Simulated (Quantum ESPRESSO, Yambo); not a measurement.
# Excitons of TlBr (Pm-3m): kernels and approximations, part 2 of 3

Aim: the absorption spectrum of TlBr (Pm-3m) with electron-hole interaction, and what each part of the kernel does.

Quantum ESPRESSO 7.5 and Yambo 5.3.0; PBE and many-body steps on it, plane waves. Known limits of the many-body steps: not at the basis limit; no spin-orbit coupling; coarse k mesh; bindings not settled in the k mesh.

So far. Step 4 (Screening and self-energy, 4×4×4 mesh, 162 bands …): The gap on the mesh goes from 1.86 eV to 3.45 eV, a correction of +1.59 eV. Step 5 (Excitons): The lowest state lies at 3.126 eV, 0.328 eV under the direct gap.

### Step 6. Levels from G0W0

This step: Bethe-Salpeter equation on PBE with G0W0 levels, plane waves, norm-conserving pseudopotentials.

Contents of bse4.in:

```
optics
bss
bse
em1s
dipoles
rim_cut
RandQpts= 1000000
RandGvec= 1 RL
Chimod= "HARTREE"
BSKmod= "SEX"
BSEmod= "resonant"
BSSmod= "d"
BSENGexx= 30 Ry
BSENGBlk= 6 Ry
% BSEQptR
 1 | 1 |
%
% BSEBands
 17 | 25 |
%
% BEnRange
 0 | 7 | eV
%
% BDmRange
 0.1 | 0.1 | eV
%
BEnSteps= 141
% BLongDir
 1 | 0 | 0 |
%
% BndsRnXs
 1 | 85 |
%
NGsBlkXs= 6 Ry
% LongDrXs
 1 | 1 | 1 |
%
KfnQPdb= "E < ./gw1/ndb.QP"
WRbsWF
```

Started as:

```console
$ OMP_NUM_THREADS=1 mpirun -n 8 yambo -F bse4.in -J bse4,bse3_W -C bse4 > bse4.log
```

Output:

```text
 Yambo, version 5.3.0

 [02] CORE Variables Setup
 =========================

  [... cell, symmetries and grids as in the set-up ...]

  [02.05] Energies & Occupations
  ==============================

  [X] === General ===
  [X] Electronic Temperature                        :  0.000000  0.000000 [eV K]
  [X] Bosonic    Temperature                        :  0.000000  0.000000 [eV K]
  [X] Finite Temperature mode                       : no
  [X] El. density                                   :  0.60275E+24 [cm-3]
  [X] Fermi Level                                   :  7.529347 [eV]

  [X] === Gaps and Widths ===
  [X] Conduction Band Min                           :  1.864470 [eV]
  [X] Valence Band Max                              :  0.000000 [eV]
  [X] Filled Bands                                  :  19
  [X] Empty Bands                                   :   20  162
  [X] Direct Gap                                    :  1.864470 [eV]
  [X] Direct Gap localized at k                     :  3
  [X] Indirect Gap                                  :  1.864470 [eV]
  [X] Indirect Gap between kpts                     :  3  3
  [X] Last valence band width                       :  1.916832 [eV]
  [X] 1st conduction band width                     :  5.155642 [eV]

 [03] Transferred momenta grid and indexing
 ==========================================

 IBZ Q-points                                      :  10
 BZ  Q-points                                      :   64

 K/Q-points units:
 rlu = crystal or reduced units; cc = cartesian coordinates; iku = interal k-units

 Q [ 1]         [rlu]:  0.000000  0.000000  0.000000
 Q [ 2]         [rlu]:  0.000000  0.000000  0.250000
 Q [ 3]         [rlu]:  0.000000  0.000000 -0.500000
[...]
[K+QP] === Gaps and Widths ===
  [K+QP] Conduction Band Min                        :  3.454181 [eV]
  [K+QP] Valence Band Max                           :  0.000000 [eV]
  [K+QP] Filled Bands                               :  19
  [K+QP] Empty Bands                                :   20  162
  [K+QP] Direct Gap                                 :  3.454181 [eV]
  [K+QP] Direct Gap localized at k                  :  3
  [K+QP] Indirect Gap                               :  3.454181 [eV]
  [K+QP] Indirect Gap between kpts                  :  3  3
  [K+QP] Last valence band width                    :  2.218848 [eV]
  [K+QP] 1st conduction band width                  :  5.293802 [eV]

  [coarse-grid] Minimum Bare Gap        [ev]:  1.864470
  [coarse-grid] Minimum Gap Correction  [ev]:  1.589712

  Eqp @ K [ 1]
  -125.7581  -70.8635  -70.8635  -70.8635  -59.7690  -59.7690  -59.7690  -59.7687
  -59.76867 -14.03477 -10.40605 -10.40605 -10.23015 -10.23015 -10.23015  -4.94753
  -1.598948 -1.598526 -1.598656  8.747983  8.747981  9.184731  9.184753  9.184808
[...]
Eqp @ K [ 2]
[...]
Eqp @ K [ 3]
[...]
Eqp @ K [ 8]
[...]
Eqp @ K [ 9]
[...]
14.13123  17.56308  18.17133  18.17133  18.62303  18.62303  18.62303  21.53210
   21.53210  21.53210  22.89360  22.89360  22.89360  23.97106  23.97106  23.97106

 [06] Dipoles
 ============

  [06.01] Setup: observables and procedures
  =========================================

  [WARNING] [r,Vnl^pseudo] included in position and velocity dipoles.

  [WARNING] In case H contains other non local terms, these are neglected

 [07] Static Dielectric Matrix
 =============================

    [08.01.05.02] Main kernel loop
    ==============================

    [08.01.05.03] Wave-Function Phases
    ==================================

    [BSE] WF phases found       :  39.88426 [o/o]

   [08.01.06] BSE solver(s) @q1
   ============================

   [SLK-Digonalization]  Pools        :  2
   [SLK-Digonalization]  BLACS grid   :  2  2

   [08.01.07] Diago Solver @q1
   ===========================

 [11] Game Over & Game summary
```

Numbers from this step:

| Item | Value |
| --- | --- |
| transitions in the window | 1152 |
| direct gap of the transition levels | 3.454 eV |
| lowest state | 3.126 eV |
| first strong exciton (over a fiftieth of the strongest listed) | 3.126 eV |
| binding of the lowest state below the direct gap | 0.3278 eV |
| Coulomb term of one mesh cell | 0.3925 eV |

The binding is 0.84 times the screened Coulomb term of one mesh cell (0.39 eV), so it is not shown settled.

The lowest state lies at 3.126 eV, 0.328 eV under the direct gap.

The program warns that the window of bands cuts a degenerate level, which breaks the symmetry of states and spectrum.

### Step 7. Triplet (no exchange term)

This step: Bethe-Salpeter equation on PBE with a scissors shift, plane waves, norm-conserving pseudopotentials.

bse5.in, as its differences from bse4.in of step 6:

```diff
@@ -12,3 +12,3 @@
 BSSmod= "d"
-BSENGexx= 30 Ry
+BSENGexx= 1 RL
 BSENGBlk= 6 Ry
@@ -37,3 +37,5 @@
 %
-KfnQPdb= "E < ./gw1/ndb.QP"
+% KfnQP_E
+ 1.59 | 1.0 | 1.0 |
+%
 WRbsWF
```

Started as:

```console
$ OMP_NUM_THREADS=1 mpirun -n 8 yambo -F bse5.in -J bse5,bse3_W -C bse5 > bse5.log
```

Output:

```text
 Yambo, version 5.3.0

 [02] CORE Variables Setup
 =========================

  [... cell, symmetries and grids as in the set-up ...]

  [02.05] Energies & Occupations
  ==============================

  [X] === General ===
  [X] Electronic Temperature                        :  0.000000  0.000000 [eV K]
  [X] Bosonic    Temperature                        :  0.000000  0.000000 [eV K]
  [X] Finite Temperature mode                       : no
  [X] El. density                                   :  0.60275E+24 [cm-3]
  [X] Fermi Level                                   :  7.529347 [eV]

  [X] === Gaps and Widths ===
  [X] Conduction Band Min                           :  1.864470 [eV]
  [X] Valence Band Max                              :  0.000000 [eV]
  [X] Filled Bands                                  :  19
  [X] Empty Bands                                   :   20  162
  [X] Direct Gap                                    :  1.864470 [eV]
  [X] Direct Gap localized at k                     :  3
  [X] Indirect Gap                                  :  1.864470 [eV]
  [X] Indirect Gap between kpts                     :  3  3
  [X] Last valence band width                       :  1.916832 [eV]
  [X] 1st conduction band width                     :  5.155642 [eV]

 [03] Transferred momenta grid and indexing
 ==========================================

 IBZ Q-points                                      :  10
 BZ  Q-points                                      :   64

 K/Q-points units:
 rlu = crystal or reduced units; cc = cartesian coordinates; iku = interal k-units

 Q [ 1]         [rlu]:  0.000000  0.000000  0.000000
 Q [ 2]         [rlu]:  0.000000  0.000000  0.250000
 Q [ 3]         [rlu]:  0.000000  0.000000 -0.500000
[...]
[K+QP] === Gaps and Widths ===
  [K+QP] Conduction Band Min                        :  3.454470 [eV]
  [K+QP] Valence Band Max                           :  0.000000 [eV]
  [K+QP] Filled Bands                               :  19
  [K+QP] Empty Bands                                :   20  162
  [K+QP] Direct Gap                                 :  3.454470 [eV]
  [K+QP] Direct Gap localized at k                  :  3
  [K+QP] Indirect Gap                               :  3.454470 [eV]
  [K+QP] Indirect Gap between kpts                  :  3  3
  [K+QP] Last valence band width                    :  1.916832 [eV]
  [K+QP] 1st conduction band width                  :  5.155642 [eV]

  [coarse-grid] Minimum Bare Gap        [ev]:  1.864470
  [coarse-grid] Minimum Gap Correction  [ev]:  1.590000

  Eqp @ K [ 1]
  -125.4588  -70.5642  -70.5642  -70.5642  -59.4697  -59.4697  -59.4697  -59.4694
  -59.46942 -13.73551 -10.10680 -10.10680  -9.93090  -9.93090  -9.93090  -4.64828
  -1.299693 -1.299693 -1.299693  8.610112  8.610112  8.820828  8.820828  8.820828
[...]
Eqp @ K [ 2]
[...]
Eqp @ K [ 3]
[...]
Eqp @ K [ 8]
[...]
Eqp @ K [ 9]
[...]
14.40216  17.83402  18.44227  18.44227  18.89397  18.89397  18.89397  21.80304
   21.80304  21.80304  23.16453  23.16453  23.16453  24.24200  24.24200  24.24200

 [06] Dipoles
 ============

  [06.01] Setup: observables and procedures
  =========================================

  [WARNING] [r,Vnl^pseudo] included in position and velocity dipoles.

  [WARNING] In case H contains other non local terms, these are neglected

 [07] Static Dielectric Matrix
 =============================

    [08.01.05.02] Main kernel loop
    ==============================

    [08.01.05.03] Wave-Function Phases
    ==================================

    [BSE] WF phases found       :  39.88426 [o/o]

   [08.01.06] BSE solver(s) @q1
   ============================

   [SLK-Digonalization]  Pools        :  2
   [SLK-Digonalization]  BLACS grid   :  2  2

   [08.01.07] Diago Solver @q1
   ===========================

 [11] Game Over & Game summary
```

The lowest triplet lies at 3.105 eV; without spin-orbit coupling triplets are dark, so no spectrum is read.

The program warns that the window of bands cuts a degenerate level, which breaks the symmetry of states and spectrum.

### Step 8. Beyond Tamm-Dancoff

bse6.in, as its differences from bse5.in of step 7:

```diff
@@ -10,5 +10,5 @@
 BSKmod= "SEX"
-BSEmod= "resonant"
+BSEmod= "coupling"
 BSSmod= "d"
-BSENGexx= 1 RL
+BSENGexx= 30 Ry
 BSENGBlk= 6 Ry
```

Started as:

```console
$ OMP_NUM_THREADS=1 mpirun -n 8 yambo -F bse6.in -J bse6,bse3_W -C bse6 > bse6.log
```

Output:

```text
 Yambo, version 5.3.0

 [02] CORE Variables Setup
 =========================

  [... cell, symmetries and grids as in the set-up ...]

  [02.05] Energies & Occupations
  ==============================

  [X] === General ===
  [X] Electronic Temperature                        :  0.000000  0.000000 [eV K]
  [X] Bosonic    Temperature                        :  0.000000  0.000000 [eV K]
  [X] Finite Temperature mode                       : no
  [X] El. density                                   :  0.60275E+24 [cm-3]
[...]
[WARNING] In case H contains other non local terms, these are neglected

 [07] Static Dielectric Matrix
 =============================

    [08.01.05.02] Main kernel loop
    ==============================

    [08.01.05.03] Wave-Function Phases
    ==================================

    [BSE] WF phases found       :  39.88426 [o/o]

   [08.01.06] BSE solver(s) @q1
   ============================

   [SLK-Digonalization]  Pools        :  2
   [SLK-Digonalization]  BLACS grid   :  2  2

   [08.01.07] Diago Solver @q1
   ===========================

   [WARNING] Parallel non-herm diag not yet implemented. Switching to LK

 [11] Game Over & Game summary
```

This step gave:

```yaml
transitions_in_the_window: 1152
direct_gap_of_the_transition_levels: 3.454 eV
lowest_state: 3.125 eV
first_strong_exciton_over_a_fiftieth_of_the_strongest_listed: 3.125 eV
binding_of_the_lowest_state_below_the_direct_gap: 0.3292 eV
coulomb_term_of_one_mesh_cell: 0.3925 eV
```

The binding is 0.84 times the screened Coulomb term of one mesh cell (0.39 eV), so it is not shown settled.

The lowest state lies at 3.125 eV, 0.329 eV under the direct gap.

The program warns that the window of bands cuts a degenerate level, which breaks the symmetry of states and spectrum.

### Step 9. Finite momentum (q 2)

Contents of bse7.in:

```
optics
bss
bse
em1s
dipoles
rim_cut
RandQpts= 1000000
RandGvec= 1 RL
Chimod= "HARTREE"
BSKmod= "SEX"
BSEmod= "resonant"
BSSmod= "d"
BSENGexx= 30 Ry
BSENGBlk= 6 Ry
% BSEQptR
 2 | 2 |
%
% BSEBands
 17 | 25 |
%
% BEnRange
 0 | 6 | eV
%
% BDmRange
 0.1 | 0.1 | eV
%
BEnSteps= 121
% BLongDir
 1 | 0 | 0 |
%
% BndsRnXs
 1 | 85 |
%
NGsBlkXs= 6 Ry
% LongDrXs
 1 | 1 | 1 |
%
% KfnQP_E
 1.59 | 1.0 | 1.0 |
%
WRbsWF
```

Started as:

```console
$ OMP_NUM_THREADS=1 mpirun -n 8 yambo -F bse7.in -J bse7,bse3_W -C bse7 > bse7.log
```

Output:

```text
 Yambo, version 5.3.0

 [02] CORE Variables Setup
 =========================

  [... cell, symmetries and grids as in the set-up ...]

  [02.05] Energies & Occupations
  ==============================

  [X] === General ===
  [X] Electronic Temperature                        :  0.000000  0.000000 [eV K]
  [X] Bosonic    Temperature                        :  0.000000  0.000000 [eV K]
  [X] Finite Temperature mode                       : no
  [X] El. density                                   :  0.60275E+24 [cm-3]
[...]
=========================================

  [WARNING] [r,Vnl^pseudo] included in position and velocity dipoles.

  [WARNING] In case H contains other non local terms, these are neglected

 [07] Static Dielectric Matrix
 =============================

    [08.01.05.02] Main kernel loop
    ==============================

    [08.01.05.03] Wave-Function Phases
    ==================================

    [BSE] WF phases found       :  39.88426 [o/o]

   [08.01.06] BSE solver(s) @q2
   ============================

   [SLK-Digonalization]  Pools        :  2
   [SLK-Digonalization]  BLACS grid   :  2  2

   [08.01.07] Diago Solver @q2
   ===========================

 [11] Game Over & Game summary
```

This step gave:

```
transitions in the window                                      : 1152
lowest state                                                   : 3.869 eV
first strong exciton (over a fiftieth of the strongest listed) : 4.038 eV
```

The lowest state lies at 3.869 eV.

The ε₂ has structure finer than the step of the table below, so its rows give means over 0.5 eV, whole bins alone (the curve runs from 0 to 6 eV). Peaks (eV: height): BSE 4.05: 2.88, 5.00: 14.1, 5.70: 15.9; no electron-hole interaction 5.80: 7.38.

Longitudinal response along q; broadening 0.1 eV; transition window only; momentum transfer q number 2. Limits: finite bands, cutoff and mesh; no spin-orbit coupling; coarse k mesh; exciton not shown settled in the k mesh. Table of ε₂ by photon energy; means over each step:

```
photon energy (eV)     BSE  no electron-hole interaction
               0.5  0.0299                        0.0218
               1.0  0.0367                        0.0258
               1.5  0.0463                        0.0312
               2.0  0.0608                        0.0386
               2.5  0.0844                        0.0494
               3.0   0.130                        0.0664
               3.5   0.274                        0.0985
               4.0    1.54                         0.233
               4.5    1.20                         0.662
               5.0    9.16                         0.780
               5.5    11.1                          4.24
```

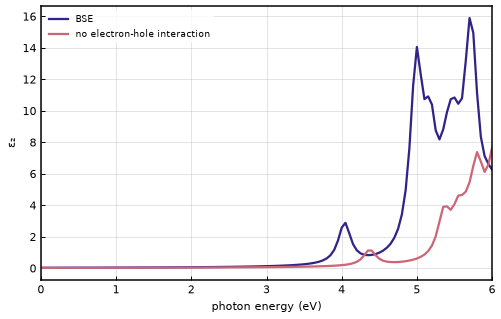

ε₂ against photon energy.

The program warns that the window of bands cuts a degenerate level, which breaks the symmetry of states and spectrum.

### Step 10. Finite momentum (q 3)

bse8.in, as its differences from bse7.in of step 9:

```diff
@@ -15,3 +15,3 @@
 % BSEQptR
- 2 | 2 |
+ 3 | 3 |
 %
```

Started as:

```console
$ OMP_NUM_THREADS=1 mpirun -n 8 yambo -F bse8.in -J bse8,bse3_W -C bse8 > bse8.log
```

Output:

```text
 Yambo, version 5.3.0

 [02] CORE Variables Setup
 =========================

  [... cell, symmetries and grids as in the set-up ...]

  [02.05] Energies & Occupations
  ==============================

  [X] === General ===
  [X] Electronic Temperature                        :  0.000000  0.000000 [eV K]
  [X] Bosonic    Temperature                        :  0.000000  0.000000 [eV K]
  [X] Finite Temperature mode                       : no
  [X] El. density                                   :  0.60275E+24 [cm-3]
[...]
=========================================

  [WARNING] [r,Vnl^pseudo] included in position and velocity dipoles.

  [WARNING] In case H contains other non local terms, these are neglected

 [07] Static Dielectric Matrix
 =============================

    [08.01.05.02] Main kernel loop
    ==============================

    [08.01.05.03] Wave-Function Phases
    ==================================

    [BSE] WF phases found       :  39.88426 [o/o]

   [08.01.06] BSE solver(s) @q3
   ============================

   [SLK-Digonalization]  Pools        :  2
   [SLK-Digonalization]  BLACS grid   :  2  2

   [08.01.07] Diago Solver @q3
   ===========================

 [11] Game Over & Game summary
```

This step gave:

```
transitions in the window                                      : 1152
lowest state                                                   : 3.826 eV
first strong exciton (over a fiftieth of the strongest listed) : 4.419 eV
```

The lowest state lies at 3.826 eV.

The ε₂ has structure finer than the step of the table below, so its rows give means over 0.5 eV, whole bins alone (the curve runs from 0 to 6 eV). Peaks (eV: height): BSE 5.20: 5.63, 5.75: 5.95; no electron-hole interaction 5.60: 2.27, 5.90: 2.26.

Longitudinal response along q; broadening 0.1 eV; transition window only; momentum transfer q number 3. Limits: finite bands, cutoff and mesh; no spin-orbit coupling; coarse k mesh; exciton not shown settled in the k mesh. ε₂ against photon energy; means over each step:

```
photon energy (eV)     BSE  no electron-hole interaction
               0.5  0.0135                        0.0104
               1.0  0.0162                        0.0121
               1.5  0.0197                        0.0143
               2.0  0.0247                        0.0172
               2.5  0.0321                        0.0213
               3.0  0.0438                        0.0270
               3.5  0.0647                        0.0359
               4.0   0.114                        0.0510
               4.5   0.287                        0.0859
               5.0    2.12                         0.179
               5.5    4.33                          1.22
```

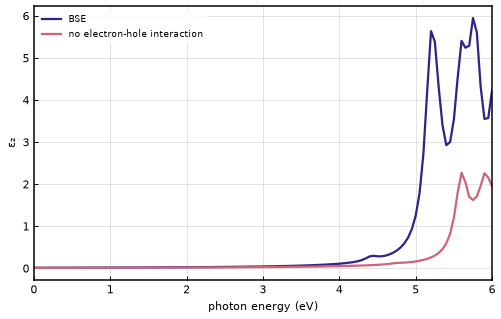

ε₂ against photon energy.

The program warns that the window of bands cuts a degenerate level, which breaks the symmetry of states and spectrum.

[end of part 2 of 3]

[Paths, hosts, dates, memory and timing lines, banners, echoed tables and standing remarks are left out of the program output.]

[Logs are printed without paths, hosts, clocks, repeated set-up lines and the standing remarks that a program may print on its own settings, such as how far it seeks lower states.]

[Runs of the session that timed out or met a known fault of the program may be left out.]

[Hosts, paths, dates, database ids (printed as entryN), source tags and the programs' standing remarks are cut or masked in the printed files.]
